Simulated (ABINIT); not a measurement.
# MoS₂ and WS₂ side by side

MoS₂ and WS₂ in one structure type (P6₃/mmc), both computed with LDA in ABINIT. They differ in one element alone, Mo and W, which stand in one column of the periodic table. Each panel has its zero at its own valence-band top.

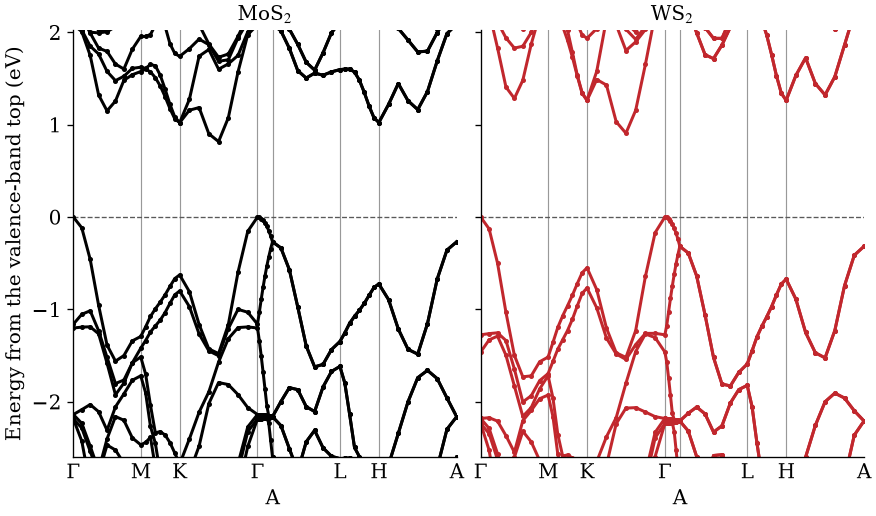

| compound | a (Å) | gap on the path (eV) | kind | valence top | conduction bottom |
| --- | --- | --- | --- | --- | --- |
| MoS₂ | 3.17 | 0.82 | indirect | Γ | between Γ and K (about 50 % of the way from Γ) |
| WS₂ | 3.15 | 0.91 | indirect | Γ | between Γ and K (about 50 % of the way from Γ) |

From MoS₂ to WS₂ the gap rises, from 0.82 to 0.91 eV. Both gaps are indirect on this path. Spin–orbit coupling is left out, which matters most for the heaviest of them.

Measured cost of this study's runs, whether or not they are used above (ABINIT, LDA, 6 atoms), all on 4 MPI ranks of Arm Neoverse V1, shared host:

| run | formula | k-mesh | cutoff | wall time |
| --- | --- | --- | --- | --- |
| SCF | MoS2 | 6×6×2 | 36 Ha | 47 s |
| bands | MoS2 | – | 36 Ha | 97 s |
| SCF | WS2 | 6×6×2 | 29 Ha | 37 s |
| bands | WS2 | – | 29 Ha | 76 s |

Each time is that of one step. Some steps read the files of earlier runs, which need not all be listed here.
